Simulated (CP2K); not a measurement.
**H2CO (formaldehyde): r2SCAN/TZV2P-MOLOPT-SCAN-GTH (core potential)**

Aim: the energy change on altering one bond length of H2CO (formaldehyde) at r2SCAN/TZV2P-MOLOPT-SCAN-GTH (core potential), from 2 runs. 

The calculation is run with CP2K 2026.2.

2 further runs of the same task are left out: 2 set aside as unsound or not needed.

**The experiment to reproduce.**

NIST CCCBDB quotes, for the gas: dipole moment 2.33 D.

The results are compared with them further down.

## Step 1: The structure to begin with

H2CO: 4 atoms, total charge 0, spin state singlet. As SMILES, `C=O`. The coordinates come from a PBE0-D4/def2-TZVP relaxation.

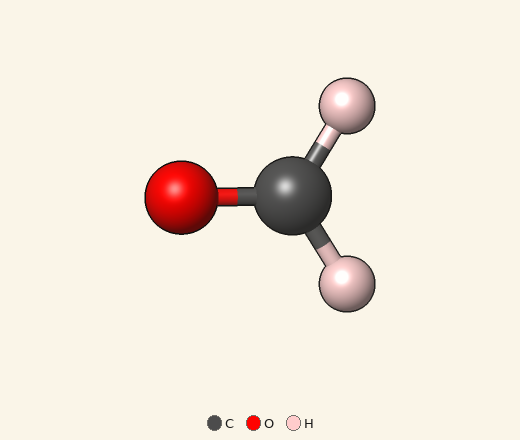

The structure, seen from a chosen angle (carbon dark grey, oxygen red, hydrogen pink).

## Step 2: The energy at r2SCAN/TZV2P-MOLOPT-SCAN-GTH (core potential)

The input, mol.inp:

```
&FORCE_EVAL
 METHOD QUICKSTEP
 &DFT
  BASIS_SET_FILE_NAME BASIS_MOLOPT_UZH
  POTENTIAL_FILE_NAME POTENTIAL_UZH
  &QS
   METHOD GPW
   EPS_DEFAULT 1.0E-10
  &END QS
  &MGRID
   CUTOFF 550
   REL_CUTOFF 50
   NGRIDS 4
  &END MGRID
  &POISSON
   PERIODIC NONE
   POISSON_SOLVER MULTIPOLE
  &END POISSON
  &SCF
   SCF_GUESS ATOMIC
   EPS_SCF 1.0E-06
   MAX_SCF 100
   ADDED_MOS 10
   &DIAGONALIZATION
    ALGORITHM STANDARD
   &END DIAGONALIZATION
   &MIXING
    METHOD DIRECT_P_MIXING
    ALPHA 0.4
   &END MIXING
  &END SCF
  &XC
   &XC_FUNCTIONAL
    &MGGA_X_R2SCAN
    &END MGGA_X_R2SCAN
    &MGGA_C_R2SCAN
    &END MGGA_C_R2SCAN
   &END XC_FUNCTIONAL
  &END XC
  &PRINT
   &MOMENTS
    PERIODIC F
    REFERENCE COM
    MAX_MOMENT 1
   &END MOMENTS
   &MO ON
    ENERGIES T
    OCCUPATION_NUMBERS T
    NDIGITS 6
    &EACH
     QS_SCF 0
    &END EACH
    ADD_LAST NUMERIC
   &END MO
   &HIRSHFELD OFF
   &END HIRSHFELD
  &END PRINT
 &END DFT
 &SUBSYS
  &CELL
   ABC 8.2 8.7 8.6
   PERIODIC NONE
  &END CELL
  &COORD
   C     -0.002800    -0.002200    -0.003300
   O      0.692000     0.544400     0.801300
   H     -0.544800     0.559700    -0.790500
   H     -0.144300    -1.101900    -0.007500
  &END COORD
  &TOPOLOGY
   &CENTER_COORDINATES
   &END CENTER_COORDINATES
  &END TOPOLOGY
  &KIND C
   BASIS_SET TZV2P-MOLOPT-SCAN-GTH-q4
   POTENTIAL GTH-SCAN-q4
  &END KIND
  &KIND O
   BASIS_SET TZV2P-MOLOPT-SCAN-GTH-q6
   POTENTIAL GTH-SCAN-q6
  &END KIND
  &KIND H
   BASIS_SET TZV2P-MOLOPT-SCAN-GTH-q1
   POTENTIAL GTH-SCAN-q1
  &END KIND
 &END SUBSYS
&END FORCE_EVAL

&GLOBAL
 PROJECT mol
 RUN_TYPE ENERGY
 PRINT_LEVEL MEDIUM
&END GLOBAL
```

Launch:

```
$ OMP_NUM_THREADS=1 cp2k.psmp -i mol.inp -o mol.out
```

What it wrote:

```text
CP2K| version string:                                       CP2K version 2026.2
[...]
 GLOBAL| Method name                                                        CP2K
[...]
 GLOBAL| Run type                                                         ENERGY
[...]
 DFT| Spin restricted Kohn-Sham (RKS) calculation                            RKS
 DFT| Multiplicity                                                             1
[...]
 DFT| Charge                                                                   0
[...]
 FUNCTIONAL| MGGA_X_R2SCAN:
[...]
 FUNCTIONAL| MGGA_C_R2SCAN:
[...]
 QS| Method:                                                                 GPW
[...]
 QS| Density cutoff [a.u.]:                                                275.0
[...]
 QS| Relative density cutoff [a.u.]:                                        25.0
[...]
                             - Atoms:                                          4
[...]
                             - Spherical basis functions:                     86
[...]
 Number of electrons:                                                         12
[...]
     1 P_Mix/Diag. 0.40E+00    1.6     0.88893397       -22.5810788220 -2.26E+01
[...]
    13 DIIS/Diag.  0.73E-06    1.7     0.00000047       -22.8322539394  1.50E-09
  *** SCF run converged in    13 steps ***
[...]
  Overlap energy of the core charge distribution:               0.00000076320291
  Self energy of the core charge distribution:                -58.54072687234705
  Core Hamiltonian energy:                                     16.97212384262936
  Hartree energy:                                              24.62738143718943
  Exchange-correlation energy:                                 -5.89103311009161
  Total energy:                                               -22.83225393941697
[...]
                     Mulliken Population Analysis
 #  Atom  Element  Kind  Atomic population                           Net charge
       1     C        1          3.703559                              0.296441
       2     O        2          6.333393                             -0.333393
       3     H        3          0.981608                              0.018392
       4     H        3          0.981441                              0.018559
 # Total charge                             12.000000                 -0.000000
[...]
  Dipole moment [Debye]
    X= -0.1333642E+01 Y= -0.1049823E+01 Z= -0.1541173E+01  Total=      2.2925842
 ENERGY| Total FORCE_EVAL ( QS ) energy [hartree]            -22.832253939416965
[...]
```

Wall time 24 s (1 thread of Arm Neoverse V1, shared host); peak memory 0.83 GiB.

## Step 3: The distorted shape at the same level

The input, mol.inp:

```
&GLOBAL
  PROJECT_NAME mol
  RUN_TYPE ENERGY
  PRINT_LEVEL MEDIUM
&END GLOBAL
&FORCE_EVAL
  METHOD QS
  &DFT
    BASIS_SET_FILE_NAME BASIS_MOLOPT_UZH
    POTENTIAL_FILE_NAME POTENTIAL_UZH
    CHARGE 0
    MULTIPLICITY 1
    &QS
      METHOD GPW
      EPS_DEFAULT 1.0E-10
    &END QS
    &MGRID
      CUTOFF 550
      REL_CUTOFF 50
      NGRIDS 4
    &END MGRID
    &POISSON
      PERIODIC NONE
      POISSON_SOLVER MULTIPOLE
    &END POISSON
    &SCF
      SCF_GUESS ATOMIC
      EPS_SCF 1.0E-06
      MAX_SCF 80
      ADDED_MOS 3
      &DIAGONALIZATION
        ALGORITHM STANDARD
      &END DIAGONALIZATION
      &MIXING
        METHOD DIRECT_P_MIXING
        ALPHA 0.4
      &END MIXING
    &END SCF
    &XC
      &XC_FUNCTIONAL
        &MGGA_X_R2SCAN
        &END MGGA_X_R2SCAN
        &MGGA_C_R2SCAN
        &END MGGA_C_R2SCAN
      &END XC_FUNCTIONAL
    &END XC
    &PRINT
      &MOMENTS
        PERIODIC F
        REFERENCE COM
        MAX_MOMENT 1
      &END MOMENTS
      &MO ON
        ENERGIES T
        OCCUPATION_NUMBERS T
        NDIGITS 6
        &EACH
          QS_SCF 0
        &END EACH
        ADD_LAST NUMERIC
      &END MO
      &HIRSHFELD OFF
      &END HIRSHFELD
    &END PRINT
  &END DFT
  &SUBSYS
    &CELL
      ABC [angstrom] 8.4 8.8 8.8
      PERIODIC NONE
    &END CELL
    &COORD
      UNIT bohr
      C      0.3019877    -0.3227199     0.4400567
      O      1.6149694     0.7102044     1.9605304
      H     -1.0295228     1.0576797    -1.4938285
      H      0.0345914    -2.4008517     0.4321199
    &END COORD
    &TOPOLOGY
      &CENTER_COORDINATES
      &END CENTER_COORDINATES
    &END TOPOLOGY
    &KIND C
      BASIS_SET TZV2P-MOLOPT-SCAN-GTH-q4
      POTENTIAL GTH-SCAN-q4
    &END KIND
    &KIND O
      BASIS_SET TZV2P-MOLOPT-SCAN-GTH-q6
      POTENTIAL GTH-SCAN-q6
    &END KIND
    &KIND H
      BASIS_SET TZV2P-MOLOPT-SCAN-GTH-q1
      POTENTIAL GTH-SCAN-q1
    &END KIND
  &END SUBSYS
&END FORCE_EVAL
```

Launch:

```
$ OMP_NUM_THREADS=1 cp2k.psmp mol.inp > mol.out
```

What it wrote:

```text
CP2K| version string:                                       CP2K version 2026.2
[...]
 GLOBAL| Method name                                                        CP2K
[...]
 GLOBAL| Run type                                                         ENERGY
[...]
 DFT| Spin restricted Kohn-Sham (RKS) calculation                            RKS
 DFT| Multiplicity                                                             1
[...]
 DFT| Charge                                                                   0
[...]
 FUNCTIONAL| MGGA_X_R2SCAN:
[...]
 FUNCTIONAL| MGGA_C_R2SCAN:
[...]
 QS| Method:                                                                 GPW
[...]
 QS| Density cutoff [a.u.]:                                                275.0
[...]
 QS| Relative density cutoff [a.u.]:                                        25.0
[...]
                             - Atoms:                                          4
[...]
                             - Spherical basis functions:                     86
[...]
 Number of electrons:                                                         12
[...]
     1 P_Mix/Diag. 0.40E+00    1.5     0.93165990       -22.5290112047 -2.25E+01
[...]
    14 DIIS/Diag.  0.22E-06    1.8     0.00000025       -22.8006326896 -1.60E-10
  *** SCF run converged in    14 steps ***
[...]
  Overlap energy of the core charge distribution:               0.00000060911494
  Self energy of the core charge distribution:                -58.54072687234705
  Core Hamiltonian energy:                                     16.70957673229582
  Hartree energy:                                              24.82465125203655
  Exchange-correlation energy:                                 -5.79413441073983
  Total energy:                                               -22.80063268963956
[...]
                     Mulliken Population Analysis
 #  Atom  Element  Kind  Atomic population                           Net charge
       1     C        1          3.785910                              0.214090
       2     O        2          6.303148                             -0.303148
       3     H        3          0.938932                              0.061068
       4     H        3          0.972010                              0.027990
 # Total charge                             12.000000                  0.000000
[...]
  Dipole moment [Debye]
    X= -0.1008894E+01 Y= -0.1318326E+01 Z= -0.1081627E+01  Total=      1.9813548
 ENERGY| Total FORCE_EVAL ( QS ) energy [hartree]            -22.800632689639563
[...]
```

Wall time 26 s (1 thread of Arm Neoverse V1, shared host); peak memory 0.83 GiB.

## Step 4: Summary of results

Level: r2SCAN/TZV2P-MOLOPT-SCAN-GTH (core potential).

| quantity | value |
| --- | --- |
| first shape: total energy | -22.83225 Eh |
| first shape: dipole moment | 2.29 D |
| first shape: HOMO energy | -6.49 eV |
| first shape: LUMO energy | -2.22 eV |
| first shape: HOMO–LUMO gap | 4.27 eV |
| distorted shape: total energy | -22.80063 Eh |
| distorted shape: dipole moment | 1.98 D |
| distorted shape: HOMO energy | -6.64 eV |
| distorted shape: LUMO energy | -2.33 eV |
| distorted shape: HOMO–LUMO gap | 4.31 eV |
| energy change with the C1–H3 bond stretched from 1.109 to 1.441 Å | 0.860 eV |

**Reading.** With the C1–H3 bond stretched from 1.109 to 1.441 Å the energy rises by 0.86 eV (83.0 kJ/mol). The first shape isn't relaxed at this level, so the change isn't measured from a minimum. Experiment gives 2.33 D for the dipole moment (NIST CCCBDB), so the computed value is 0.04 D (1.6 %) too low.
